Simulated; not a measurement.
**Geometry relaxation of C2H2FSi (charge +1) (part 1 of 2)**

C2H2FSi, charge +1, computed with RKS PBE0-D4/def2-TZVP.

Figures and captions count atoms from 1; the log counts them from 0 in places.

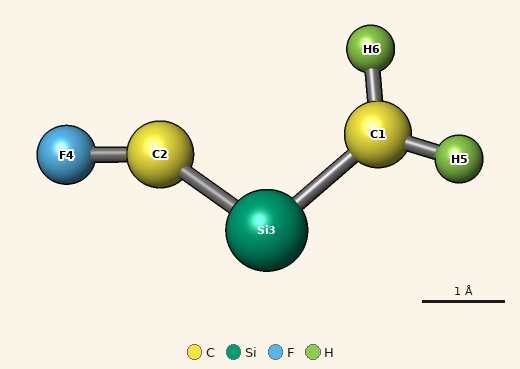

Figure 1. The starting structure (ball-and-stick view, seen at a tilt; atoms are numbered from 1 in the order of the input).

## Input
```yaml
crystal:
  periodic: [false, false, false]
  atoms:
    - {symbol: C, position_ang: [-0.535271, -1.013829, -0.472783]}
    - {symbol: C, position_ang: [0.696760, 1.186430, 0.740341]}
    - {symbol: Si, position_ang: [-0.215448, 0.736032, -0.731667]}
    - {symbol: F, position_ang: [1.330799, 2.059739, 1.345159]}
    - {symbol: H, position_ang: [-1.042809, -1.608964, -1.254646]}
    - {symbol: H, position_ang: [-0.257856, -1.554485, 0.448738]}
basis:
  gaussian: {orbitals: def2-TZVP}
total_charge: 1
hamiltonian: {xc: pbe0, dispersion: d4}
relax: {f_tol: 0.005, max_steps: 200}
```

Run as:
```bash
dft run in.yaml --threads 2 --pin off --events-out ev --progress --plain --max-ram 4352MiB
```

## Output
```
Functional definition: PBE0
  name "PBE0"
  cite "Adamo & Barone, J. Chem. Phys. 110, 6158 (1999) doi:10.1063/1.478522"
  cite "Perdew, Burke & Ernzerhof, Phys. Rev. Lett. 77, 3865 (1996) doi:10.1103/PhysRevLett.77.3865"
  parent pbe
  parameter a = 0.25
  parameter kappa = 0.804
  parameter beta = 0.06672455060314922
  exchange = (1 - a)*pbe_x(kappa = kappa, mu = beta*pi^2/3) + a*exact_x
  correlation = pbe_c(beta = beta)
872 factors; their error is unknown
mean field evaluation 1: about -12666.4054 eV, gradient 7.8e1 eV
mean field evaluation 2: about -12633.2651 eV, gradient 1.3e2 eV
mean field evaluation 4: about -12674.7299 eV, gradient 4.2e1 eV
mean field evaluation 8: about -12680.8875 eV, gradient 3.3e-1 eV
mean field evaluation 16: about -12680.9262 eV, gradient 6.2e-4 eV
mean field -12680.92616445 eV, -466.0154411029 hartree, gradient 3.0e-5 eV, S^2 0.000000; 0 other end points of the search recorded, 0 dependent functions left out
the calculation of the forces begins
reference -12680.92618965 eV, -466.0154420292 hartree; 18, 18 occupied and 124, 124 virtual orbitals, 872 factors
relax step   1: F+E_penalty+E_count = -12681.00659816 eV  Δ(F+E_penalty+E_count) = +0.000e0 eV  max|allowed force component| = 7.844e-1 eV/Å  Δτ_max = 0.0000 Å  (33 SCF iters, accepted)
these checks for a lower state are left out or cut short: starts, cluster_reference, orbital_swaps, neighbouring_geometries, increment
872 factors; their error is unknown
mean field -12680.95973458 eV, -466.0166747827 hartree, gradient 1.8e-5 eV, S^2 0.000000; 0 other end points of the search recorded, 0 dependent functions left out
[... from here on the field's lines of each further geometry are left out, up to the last ...]
relax step   2: F+E_penalty+E_count = -12681.04086736 eV  Δ(F+E_penalty+E_count) = -3.427e-2 eV  max|allowed force component| = 3.381e-1 eV/Å  Δτ_max = 0.0633 Å  (38 SCF iters, accepted)
relax step   3: F+E_penalty+E_count = -12681.02460288 eV  Δ(F+E_penalty+E_count) = +1.626e-2 eV  max|allowed force component| = 4.519e-1 eV/Å  Δτ_max = 0.0800 Å  (36 SCF iters, rejected (line search))
relax step   4: F+E_penalty+E_count = -12681.04839393 eV  Δ(F+E_penalty+E_count) = -7.527e-3 eV  max|allowed force component| = 1.529e-1 eV/Å  Δτ_max = 0.0400 Å  (36 SCF iters, accepted)
relax step   5: F+E_penalty+E_count = -12681.05238622 eV  Δ(F+E_penalty+E_count) = -3.992e-3 eV  max|allowed force component| = 8.650e-2 eV/Å  Δτ_max = 0.0354 Å  (36 SCF iters, accepted)
relax step   6: F+E_penalty+E_count = -12681.05537927 eV  Δ(F+E_penalty+E_count) = -2.993e-3 eV  max|allowed force component| = 8.451e-2 eV/Å  Δτ_max = 0.0325 Å  (37 SCF iters, accepted)
relax step   7: F+E_penalty+E_count = -12681.05721258 eV  Δ(F+E_penalty+E_count) = -1.833e-3 eV  max|allowed force component| = 1.063e-1 eV/Å  Δτ_max = 0.0213 Å  (37 SCF iters, accepted)
relax step   8: F+E_penalty+E_count = -12681.05926245 eV  Δ(F+E_penalty+E_count) = -2.050e-3 eV  max|allowed force component| = 1.212e-1 eV/Å  Δτ_max = 0.0189 Å  (37 SCF iters, accepted)
relax step   9: F+E_penalty+E_count = -12681.06110703 eV  Δ(F+E_penalty+E_count) = -1.845e-3 eV  max|allowed force component| = 1.348e-1 eV/Å  Δτ_max = 0.0157 Å  (36 SCF iters, accepted)
relax step  10: F+E_penalty+E_count = -12681.05811386 eV  Δ(F+E_penalty+E_count) = +2.993e-3 eV  max|allowed force component| = 1.165e0 eV/Å  Δτ_max = 0.1935 Å  (43 SCF iters, rejected (line search))
relax step  11: F+E_penalty+E_count = -12681.07370177 eV  Δ(F+E_penalty+E_count) = -1.259e-2 eV  max|allowed force component| = 2.503e-1 eV/Å  Δτ_max = 0.0936 Å  (41 SCF iters, accepted)
relax step  12: F+E_penalty+E_count = -12681.08624258 eV  Δ(F+E_penalty+E_count) = -1.254e-2 eV  max|allowed force component| = 4.512e-1 eV/Å  Δτ_max = 0.0934 Å  (35 SCF iters, accepted)
relax step  13: F+E_penalty+E_count = -12681.09756743 eV  Δ(F+E_penalty+E_count) = -1.132e-2 eV  max|allowed force component| = 1.193e0 eV/Å  Δτ_max = 0.1442 Å  (41 SCF iters, accepted)
relax step  14: F+E_penalty+E_count = -12681.04970466 eV  Δ(F+E_penalty+E_count) = +4.786e-2 eV  max|allowed force component| = 1.929e0 eV/Å  Δτ_max = 0.1946 Å  (39 SCF iters, rejected (line search))
relax step  15: F+E_penalty+E_count = -12681.15034486 eV  Δ(F+E_penalty+E_count) = -5.278e-2 eV  max|allowed force component| = 5.187e-1 eV/Å  Δτ_max = 0.0952 Å  (36 SCF iters, accepted)
relax step  16: F+E_penalty+E_count = -12681.19110051 eV  Δ(F+E_penalty+E_count) = -4.076e-2 eV  max|allowed force component| = 3.598e-1 eV/Å  Δτ_max = 0.0975 Å  (36 SCF iters, accepted)
relax step  17: F+E_penalty+E_count = -12681.27179552 eV  Δ(F+E_penalty+E_count) = -8.070e-2 eV  max|allowed force component| = 6.269e-1 eV/Å  Δτ_max = 0.1476 Å  (41 SCF iters, accepted)
relax step  18: F+E_penalty+E_count = -12681.46655278 eV  Δ(F+E_penalty+E_count) = -1.948e-1 eV  max|allowed force component| = 9.430e-1 eV/Å  Δτ_max = 0.1958 Å  (40 SCF iters, accepted)
relax step  19: F+E_penalty+E_count = -12681.94750929 eV  Δ(F+E_penalty+E_count) = -4.810e-1 eV  max|allowed force component| = 1.690e0 eV/Å  Δτ_max = 0.1955 Å  (38 SCF iters, accepted)
relax step  20: F+E_penalty+E_count = -12682.67000784 eV  Δ(F+E_penalty+E_count) = -7.225e-1 eV  max|allowed force component| = 1.379e0 eV/Å  Δτ_max = 0.1948 Å  (35 SCF iters, accepted)
relax step  21: F+E_penalty+E_count = -12683.07305517 eV  Δ(F+E_penalty+E_count) = -4.030e-1 eV  max|allowed force component| = 4.938e0 eV/Å  Δτ_max = 0.1905 Å  (37 SCF iters, accepted)
relax step  22: F+E_penalty+E_count = -12683.43554137 eV  Δ(F+E_penalty+E_count) = -3.625e-1 eV  max|allowed force component| = 2.346e0 eV/Å  Δτ_max = 0.1953 Å  (37 SCF iters, accepted)
relax step  23: F+E_penalty+E_count = -12683.77522645 eV  Δ(F+E_penalty+E_count) = -3.397e-1 eV  max|allowed force component| = 1.644e0 eV/Å  Δτ_max = 0.1946 Å  (37 SCF iters, accepted)
relax step  24: F+E_penalty+E_count = -12683.74657615 eV  Δ(F+E_penalty+E_count) = +2.865e-2 eV  max|allowed force component| = 3.908e0 eV/Å  Δτ_max = 0.1531 Å  (36 SCF iters, rejected (line search))
relax step  25: F+E_penalty+E_count = -12684.01635072 eV  Δ(F+E_penalty+E_count) = -2.411e-1 eV  max|allowed force component| = 9.993e-1 eV/Å  Δτ_max = 0.0745 Å  (31 SCF iters, accepted)
relax step  26: F+E_penalty+E_count = -12684.10652261 eV  Δ(F+E_penalty+E_count) = -9.017e-2 eV  max|allowed force component| = 2.045e-1 eV/Å  Δτ_max = 0.1000 Å  (31 SCF iters, accepted)
relax step  27: F+E_penalty+E_count = -12684.09965989 eV  Δ(F+E_penalty+E_count) = +6.863e-3 eV  max|allowed force component| = 6.238e-1 eV/Å  Δτ_max = 0.0645 Å  (32 SCF iters, rejected (line search))
relax step  28: F+E_penalty+E_count = -12684.11893973 eV  Δ(F+E_penalty+E_count) = -1.242e-2 eV  max|allowed force component| = 9.917e-2 eV/Å  Δτ_max = 0.0314 Å  (33 SCF iters, accepted)
relax step  29: F+E_penalty+E_count = -12684.12935011 eV  Δ(F+E_penalty+E_count) = -1.041e-2 eV  max|allowed force component| = 1.648e-1 eV/Å  Δτ_max = 0.0693 Å  (32 SCF iters, accepted)
relax step  30: F+E_penalty+E_count = -12684.13085436 eV  Δ(F+E_penalty+E_count) = -1.504e-3 eV  max|allowed force component| = 7.879e-2 eV/Å  Δτ_max = 0.0185 Å  (33 SCF iters, accepted)
relax step  31: F+E_penalty+E_count = -12684.13198975 eV  Δ(F+E_penalty+E_count) = -1.135e-3 eV  max|allowed force component| = 1.016e-1 eV/Å  Δτ_max = 0.0103 Å  (34 SCF iters, accepted)
relax step  32: F+E_penalty+E_count = -12684.13210779 eV  Δ(F+E_penalty+E_count) = -1.180e-4 eV  max|allowed force component| = 9.275e-3 eV/Å  Δτ_max = 0.0015 Å  (34 SCF iters, accepted)
relax step  33: F+E_penalty+E_count = -12684.13210503 eV  Δ(F+E_penalty+E_count) = +2.764e-6 eV  max|allowed force component| = 9.587e-3 eV/Å  Δτ_max = 0.0008 Å  (34 SCF iters, rejected (line search))
the calculation of the forces begins
reference -12684.04954502 eV, -466.1302232220 hartree; 18, 18 occupied and 124, 124 virtual orbitals, 872 factors
relax step  34: F+E_penalty+E_count = -12684.13210995 eV  Δ(F+E_penalty+E_count) = -2.163e-6 eV  max|allowed force component| = 2.543e-3 eV/Å  Δτ_max = 0.0004 Å  (34 SCF iters, accepted)
```

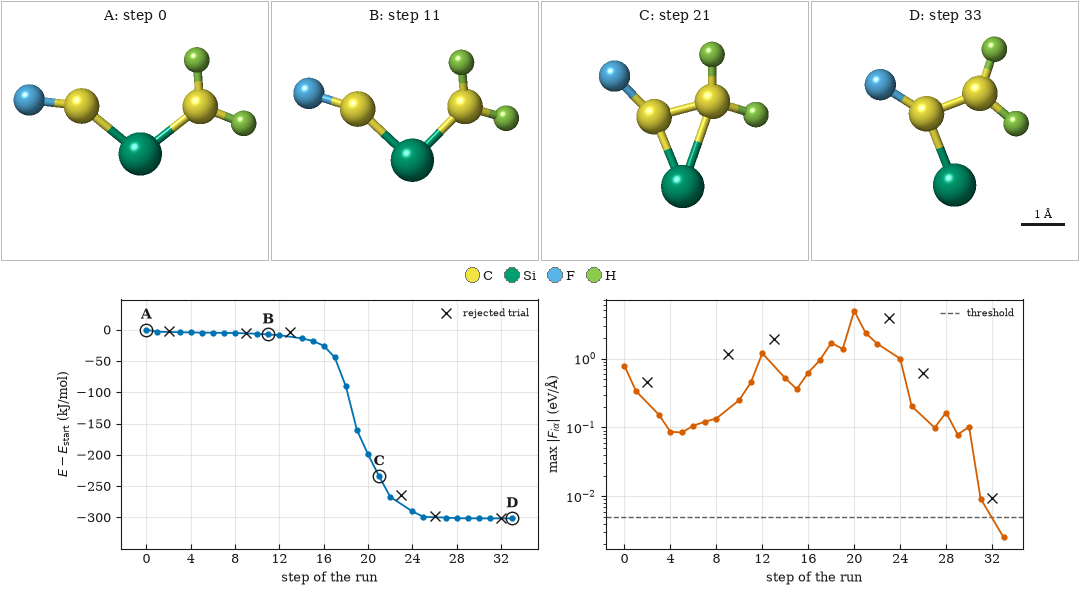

Figure 2. Frames of the relaxation (ball-and-stick view, seen on its broad side) above the curves, on which the letters mark them (the first geometry is step 0 here and step 1 in the log).

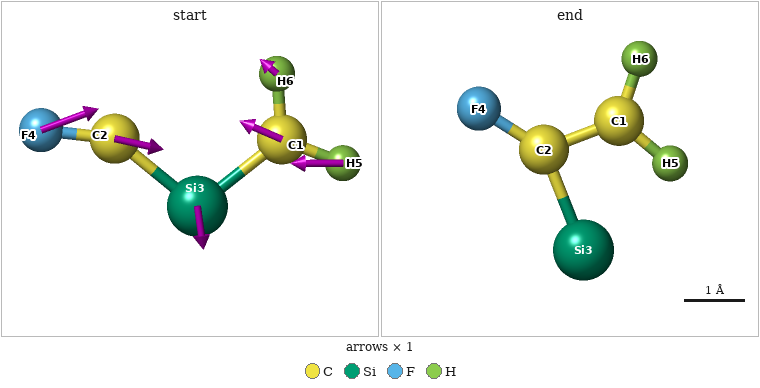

Figure 3. Before (left) and after (right) the relaxation, at one scale (ball-and-stick view, seen on its broad side). The pink arrows give the displacements, at true length. The atom that moves furthest after the best rigid fit is F4 (1.03 Å). Largest moves by element: F 1.03 Å, H 0.89 Å, C 0.85 Å, Si 0.75 Å. Among the contacts that change: C1–C2 2.798 → 1.344 Å, C1–Si3 1.798 → 2.239 Å, C2–F4 1.237 → 1.289 Å, C2–Si3 1.789 → 1.810 Å. New bonds form: C1–C2 (2.80 → 1.34 Å). Among the angles that change: H5–C1–H6 116.2° → 111.8°, Si3–C2–F4 147.3° → 143.9°. After 33 geometry steps the energy has fallen by 301.6 kJ/mol. The largest force component goes from 0.78 to 0.0025 eV/Å. The line search rejected the trial steps at points 2, 9, 13, 23, 26, 32 (counted from 0) and went back. (Atoms are counted from 1 in the order of the input.)

```
872 factors; their error is unknown
mean field -12684.04952034 eV, -466.1302223148 hartree, gradient 1.1e-5 eV, S^2 0.000000; 1 other end points of the search recorded, 0 dependent functions left out
the calculation of the forces begins
reference -12684.04954502 eV, -466.1302232220 hartree; 18, 18 occupied and 124, 124 virtual orbitals, 872 factors
Total energy: -12684.13213464 eV, -466.1332583344 hartree
Atom 0 at    -0.059904    -0.639665     0.040626 Å, force     0.000118    -0.000670    -0.000024 eV/Å
Atom 1 at     0.248572     0.650960     0.253063 Å, force     0.001840     0.000043     0.002493 eV/Å
Atom 2 at    -0.716343     1.096963    -1.211555 Å, force    -0.001693     0.000744    -0.002543 eV/Å
Atom 3 at     0.972674     1.125274     1.207727 Å, force    -0.000009    -0.000072     0.000153 eV/Å
Atom 4 at    -0.700956    -0.910686    -0.831224 Å, force    -0.000221    -0.000074    -0.000108 eV/Å
Atom 5 at     0.232131    -1.517923     0.616506 Å, force    -0.000034     0.000030     0.000029 eV/Å
Dipole moment:    -0.434037    -0.218426    -0.584027 e Å
```

## Trajectory as extended XYZ (Å, eV, eV/Å), 34 frames, from step=1 to step=34
```
6
Properties=species:S:1:pos:R:3:forces:R:3 step=1 energy=-12681.00660
C    -0.5353   -1.0138   -0.4728    0.0741  -0.0322   0.1147
C     0.6968    1.1864    0.7403    0.3099   0.4967   0.2107
Si   -0.2154    0.7360   -0.7317    0.1021  -0.3286   0.3673
F     1.3308    2.0597    1.3452   -0.5919  -0.7844  -0.5944
H    -1.0428   -1.6090   -1.2546    0.2776   0.3233   0.4362
H    -0.2579   -1.5545    0.4487   -0.1719   0.3253  -0.5345
6
Properties=species:S:1:pos:R:3:forces:R:3 step=2 energy=-12681.04087
C    -0.5033   -0.9948   -0.4733   -0.1610   0.0757   0.1382
C     0.6814    1.1490    0.7214    0.0638   0.3048   0.0016
Si   -0.2386    0.7487   -0.7474    0.1009  -0.1652   0.1591
F     1.3124    1.9997    1.3375   -0.1733  -0.3381  -0.1719
H    -1.0234   -1.5970   -1.2224    0.1608   0.0541   0.1006
H    -0.2523   -1.5006    0.4593    0.0087   0.0686  -0.2276
6
Properties=species:S:1:pos:R:3:forces:R:3 step=3 energy=-12681.02460 accepted=F
C    -0.5590   -0.9527   -0.4344    0.4519  -0.2908  -0.3401
C     0.6515    1.1207    0.7085   -0.2253   0.1167  -0.1915
Si   -0.2588    0.7642   -0.7659   -0.1004   0.0527   0.0179
F     1.3182    1.9308    1.3208    0.2396   0.0778   0.2409
H    -0.9488   -1.6035   -1.2177   -0.2033   0.0727   0.1480
H    -0.2269   -1.4545    0.4639   -0.1625  -0.0291   0.1248
6
Properties=species:S:1:pos:R:3:forces:R:3 step=4 energy=-12681.04839
C    -0.5098   -0.9804   -0.4642   -0.0623   0.0256   0.0763
C     0.6490    1.1489    0.7198    0.1529   0.0943  -0.1126
Si   -0.2429    0.7543   -0.7597   -0.0391  -0.0268   0.0671
F     1.3236    1.9619    1.3313   -0.1035  -0.1034   0.0156
H    -1.0031   -1.5991   -1.2123    0.0885  -0.0018  -0.0040
H    -0.2407   -1.4806    0.4602   -0.0365   0.0121  -0.0424
6
Properties=species:S:1:pos:R:3:forces:R:3 step=5 energy=-12681.05239
C    -0.5170   -0.9721   -0.4569    0.0424  -0.0269  -0.0219
C     0.6485    1.1425    0.7121   -0.0115   0.0733  -0.0865
Si   -0.2665    0.7628   -0.7540   -0.0330   0.0148   0.0129
F     1.3323    1.9439    1.3245    0.0273  -0.0385   0.0574
H    -0.9686   -1.6043   -1.2186    0.0021   0.0023   0.0007
H    -0.2524   -1.4679    0.4681   -0.0273  -0.0250   0.0375
6
Properties=species:S:1:pos:R:3:forces:R:3 step=6 energy=-12681.05538
C    -0.5138   -0.9661   -0.4540    0.0467  -0.0381  -0.0364
C     0.6371    1.1425    0.7060   -0.0433   0.0405  -0.0484
Si   -0.2921    0.7727   -0.7506   -0.0425   0.0537  -0.0345
F     1.3478    1.9196    1.3177    0.0626  -0.0091   0.0547
H    -0.9367   -1.6097   -1.2220   -0.0097   0.0022  -0.0199
H    -0.2661   -1.4542    0.4780   -0.0139  -0.0492   0.0845
6
Properties=species:S:1:pos:R:3:forces:R:3 step=7 energy=-12681.05721
C    -0.5132   -0.9623   -0.4510    0.0594  -0.0492  -0.0677
C     0.6308    1.1425    0.7022   -0.0569   0.0426  -0.0127
Si   -0.3079    0.7791   -0.7481   -0.0480   0.0609  -0.0549
F     1.3575    1.9056    1.3129    0.0714  -0.0132   0.0383
H    -0.9159   -1.6124   -1.2251   -0.0143   0.0161  -0.0092
H    -0.2752   -1.4475    0.4843   -0.0116  -0.0572   0.1063
6
Properties=species:S:1:pos:R:3:forces:R:3 step=8 energy=-12681.05926
C    -0.5114   -0.9589   -0.4485    0.0619  -0.0458  -0.0854
C     0.6234    1.1426    0.6992   -0.0496   0.0486   0.0147
Si   -0.3223    0.7852   -0.7469   -0.0559   0.0589  -0.0677
F     1.3666    1.8914    1.3082    0.0660  -0.0231   0.0218
H    -0.8972   -1.6144   -1.2272   -0.0114   0.0244  -0.0046
H    -0.2831   -1.4410    0.4903   -0.0110  -0.0629   0.1212
```

The PBE0-D4/def2-TZVP run behind this (6 atoms in its input) needed 75 s of wall time on 2 threads of Arm Neoverse V2. The host was shared, so the time is rough. The program was a development build.
